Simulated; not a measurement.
**λ, α²F and ρ(T) of LaB2Rh3 (P6/mmm)**

Wanted: the electron–phonon coupling λ, α²F(ω) and the phonon-limited resistivity of LaB2Rh3 (P6/mmm), on meshes from cheap to dear.

Main program and level: unnamed code; DFT PBEsol, scalar-relativistic, plane waves, PAW.

The experiments to compare with:

“Role of electronic correlations in the Kagome lattice superconductor LaRh3B2” (2022, arxiv:2212.02899) reports for LaRh3B2, by heat capacity (arc-melted polycrystal): Sommerfeld coefficient γ (normal-state Sommerfeld coefficient extrapolated to T=0) 11.8 mJ/(mol K²).

Report form: the programs' logs are mostly left out.

## Step 1: Starting point

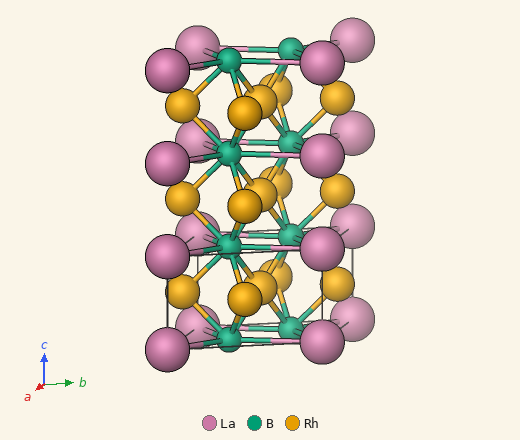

Start, viewed slightly off an axis; lanthanum pink, boron teal, rhodium orange. 1×1×3 cells are drawn. Some periodic images of atoms are drawn too.

## Step 2: Relaxation

Lattice constant and positions set the bands and the force constants, so the cell is relaxed first.

The input, input.yaml:

```yaml
crystal:
  lattice:
    - [5.483, 0.0, 0.0]
    - [-2.7415, 4.748417289, 0.0]
    - [0.0, 0.0, 3.141]
  atoms:
    - { symbol: La, position: [0.0, 0.0, 0.0] }
    - { symbol: B, position: [0.3333333333, 0.6666666667, 0.0] }
    - { symbol: B, position: [0.6666666667, 0.3333333333, 0.0] }
    - { symbol: Rh, position: [0.5, 0.0, 0.5] }
    - { symbol: Rh, position: [0.5, 0.5, 0.5] }
    - { symbol: Rh, position: [0.0, 0.5, 0.5] }
kpoints:
  mp_grid: { grid: [6, 6, 8] }
hamiltonian:
  xc: pbesol
scf:
  occupations: { method: gaussian, width: 0.1 }
output:
  forces: true
  stress: true
  eigenvalues: true
relax:
  adjacent_minimum: "off"
  f_tol: 0.005
  max_steps: 80
  cell: { stress_tol: 0.05 }
```

Started as:

```bash
$ dft run input.yaml --threads 16 --pin off --max-ram 61440MiB --backend cuda --events-out ev --progress --plain --runs-dir out
```

Run time: 3.8 s. Hardware: 1 × NVIDIA GB200 with 16 threads of Arm Neoverse V2, shared host; peak memory 1.2 GiB.

The steps of the relaxation:

```csv
step,energy less that of the first step (eV),largest force component (eV/Å),pressure (GPa),volume (Å³)
1,0.0000,0.0000,-4.37,81.78
2,-0.0125,0.0000,3.07,79.06
3,-0.0244,0.0000,-0.23,80.19
4,-0.0246,0.0000,-0.08,80.13
5,-0.0247,0.0000,0.00,80.09
6,-0.0237,0.0000,0.00,80.09
```

The log counts 1 steps on a newly chosen plane-wave basis, not all of them marked here; energy and pressure can jump at such steps.

Forces are held to the 24 operations that the run works with; a distortion that breaks them can't arise in this run.

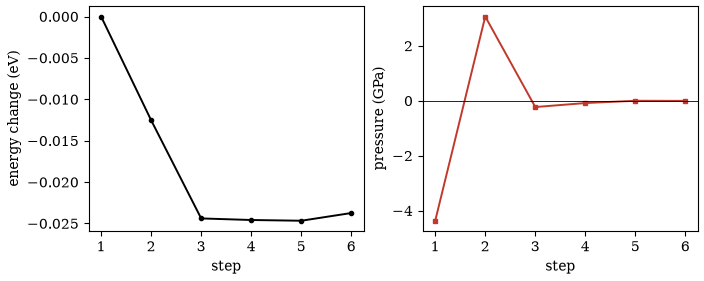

Energy and pressure along the relaxation.

```csv
"conventional cell, symmetrised",before,after,change
a (Å),5.483,5.441,-0.8 %
b (Å),5.483,5.441,-0.8 %
c (Å),3.141,3.124,-0.5 %
volume (Å³/atom),13.63,13.35,-2.1 %
```

Final coordinates:

```cif
data_structure
_symmetry_space_group_name_H-M 'P 1'
_symmetry_Int_Tables_number 1
_cell_length_a 5.4410
_cell_length_b 5.4410
_cell_length_c 3.1240
_cell_angle_alpha 90.000
_cell_angle_beta 90.000
_cell_angle_gamma 120.000
_cell_volume 80.09
loop_
_atom_site_label
_atom_site_type_symbol
_atom_site_fract_x
_atom_site_fract_y
_atom_site_fract_z
_atom_site_occupancy
La1 La 0.00000 0.00000 0.00000 1
B2 B 0.33333 0.66667 0.00000 1
B3 B 0.66667 0.33333 0.00000 1
Rh4 Rh 0.50000 0.00000 0.50000 1
Rh5 Rh 0.50000 0.50000 0.50000 1
Rh6 Rh 0.00000 0.50000 0.50000 1
```

This step gave:

```yaml
pressure: -0.004385 GPa
volume_per_atom: 13.35 Å³/atom
metallic_on_mesh: yes
gap_on_the_k_mesh: 0 eV
```

The largest force is now zero by symmetry and the largest stress component 0.0090 GPa.

## Step 3: Tight relaxation

No force is left; the cell is relaxed once more with another smearing and tight thresholds.

Changes to input.yaml since step 2:

```diff
@@ -2,5 +2,5 @@
   lattice:
-    - [5.483, 0.0, 0.0]
-    - [-2.7415, 4.748417289, 0.0]
-    - [0.0, 0.0, 3.141]
+    - [5.4409512447, 0.0, 0.0]
+    - [-2.7204756223, 4.7120019986, 0.0]
+    - [0.0, 0.0, 3.1239552763]
   atoms:
@@ -17,3 +17,3 @@
 scf:
-  occupations: { method: gaussian, width: 0.1 }
+  occupations: { method: methfessel_paxton, width: 0.2 }
 output:
@@ -24,4 +24,4 @@
   adjacent_minimum: "off"
-  f_tol: 0.005
-  max_steps: 80
-  cell: { stress_tol: 0.05 }
+  f_tol: 0.001
+  max_steps: 60
+  cell: { stress_tol: 0.01 }
```

It took 3.2 s on 1 × NVIDIA GB200 with 16 threads; peak memory 1.2 GiB.

Relaxation path:

```csv
step,energy less that of the first step (eV),largest force component (eV/Å),pressure (GPa),volume (Å³)
1,0.0000,0.0000,0.00,80.09
2,0.0000,0.0000,0.06,80.07
3,0.0000,0.0000,-0.14,80.15
4,0.0000,0.0000,0.00,80.10
5,0.0000,0.0000,0.00,80.10
```

The log counts 1 steps on a newly chosen plane-wave basis, not all of them marked here; energy and pressure can jump at such steps. Relaxation step 3 was tried and not accepted.

```csv
"conventional cell, symmetrised",before,after,change
a (Å),5.441,5.438,-0.1 %
b (Å),5.441,5.438,-0.1 %
c (Å),3.124,3.127,+0.1 %
volume (Å³/atom),13.35,13.35,+0.0 %
```

The relaxed structure:

```xyz
6
Lattice="5.4382 0.0000 0.0000 -2.7191 4.7096 0.0000 0.0000 0.0000 3.1274" Properties=species:S:1:pos:R:3 pbc="T T T"
La    0.0000    0.0000    0.0000
B     0.0000    3.1397    0.0000
B     2.7191    1.5699    0.0000
Rh    2.7191    0.0000    1.5637
Rh    1.3595    2.3548    1.5637
Rh   -1.3595    2.3548    1.5637
```

Numbers from this step:

* pressure: 1.75e-4 GPa

The largest force is now zero by symmetry and the largest stress component 8.6e-4 GPa, small enough for phonons.

## Step 4: Resistivity: q 3×3×3, k 6×6×9, scattering 8×8×12

Phonons, couplings and the Boltzmann equation in one run.

The input, input.yaml:

```yaml
crystal:
  lattice:
    - [5.4381613636, 0.0, 0.0]
    - [-2.7190806818, 4.7095858908, 0.0]
    - [0.0, 0.0, 3.1274054117]
  atoms:
    - { symbol: La, position: [0.0, 0.0, 0.0] }
    - { symbol: B, position: [0.3333333333, 0.6666666667, 0.0] }
    - { symbol: B, position: [0.6666666667, 0.3333333333, 0.0] }
    - { symbol: Rh, position: [0.5, 0.0, 0.5] }
    - { symbol: Rh, position: [0.5, 0.5, 0.5] }
    - { symbol: Rh, position: [0.0, 0.5, 0.5] }
kpoints:
  mp_grid: { grid: [6, 6, 9] }
hamiltonian:
  xc: pbesol
scf:
  occupations: { method: methfessel_paxton, width: 0.2 }
output:
  eigenvalues: true
phonons:
  method: dfpt
  qmesh: [3, 3, 3]
  temperatures: { t_max: 1000, t_step: 50 }
  qpath:
    path:
      - [[0.0, 0.0, 0.0], [0.5, 0.0, 0.0], [0.33333333, 0.33333333, 0.0], [0.0, 0.0, 0.0], [0.0, 0.0, 0.5], [0.5, 0.0, 0.5], [0.33333333, 0.33333333, 0.5], [0.0, 0.0, 0.5]]
      - [[0.5, 0.0, 0.5], [0.5, 0.0, 0.0]]
    npoints: 6
  electrical_resistivity:
    mesh: [8, 8, 12]
    temperatures: [20.0, 50.0, 80.0, 100.0, 150.0, 200.0, 273.0, 300.0, 400.0, 500.0, 600.0, 800.0]
  superconductivity: { mesh: [8, 8, 12] }
```

It took 38 s on 1 × NVIDIA GB200 with 16 threads; peak memory 3.9 GiB.

This step gave:

```yaml
zero_point_energy: 0.2669 eV/cell
share_of_imaginary_modes_in_the_plain_interpolation_between_solved_wavevectors: 0
highest_frequency_solved_or_plainly_interpolated: 645.5 cm⁻¹
debye_temperature_second_moment: 531 K
resistivity_at_300_k: 44.33 μΩ cm, mean of the axes
coupling_constant_lambda: 0.7321
density_of_states_at_the_fermi_level: 1.402 states/eV a spin and cell
log_mean_phonon_energy_omega_log: 14.93 meV
transport_coupling_constant_lambda_tr: 0.6948, 0.6948, 0.8723 (xx, yy, zz)
drude_plasma_energy: 3.502, 3.502, 6.506 eV (xx, yy, zz)
resistivity_times_mean_free_path: 20.15, 20.15, 6.861 × 10⁻¹⁶ Ω m² (xx, yy, zz)
second_moment_phonon_energy_omega: 25.07 meV
```

Resistivity, by row:

```csv
T (K),ρ_xx (μΩ cm),ρ_yy,ρ_zz,"ρ by Ziman's lowest order, mean","ρ by relaxation times, mean",within 2 % of the coarser mesh
20,0.166,0.166,0.05805,0.3167,0.1318,no
50,3.417,3.417,1.438,4.097,2.697,no
80,8.66,8.66,3.534,9.165,6.796,no
100,12.53,12.53,4.995,12.73,9.803,no
150,22.97,22.97,8.75,22.05,17.86,no
200,33.97,33.97,12.57,31.68,26.33,no
273,50.34,50.34,18.13,45.95,38.89,no
300,56.41,56.41,20.17,51.25,43.54,no
400,78.95,78.95,27.64,71.05,60.79,no
500,101.6,101.6,34.93,91,78.04,no
600,124.1,124.1,41.98,111,95.18,no
800,168.6,168.6,55.29,150.9,128.9,no
```

The run reports squared frequencies that differ by up to 41 % between the solve mesh and the fine mesh. By its own test the run is not converged in the mesh. λ = 0.732 and 44.3 μΩ cm at 300 K. The run's own test puts 63 % between its two finest meshes on the component of the resistivity at 300 K that moves most, so it is not converged. By the run's own test λ moves by 11 % between its two finest scattering meshes.

[end of part 1 of 2]

[Logs are printed without paths, hosts, clocks, repeated set-up lines and the standing remarks that a program may print on its own settings, such as how far it seeks lower states.]

[Hosts, paths, dates, database ids (printed as entryN), source tags and the programs' standing remarks are cut or masked in the printed files.]
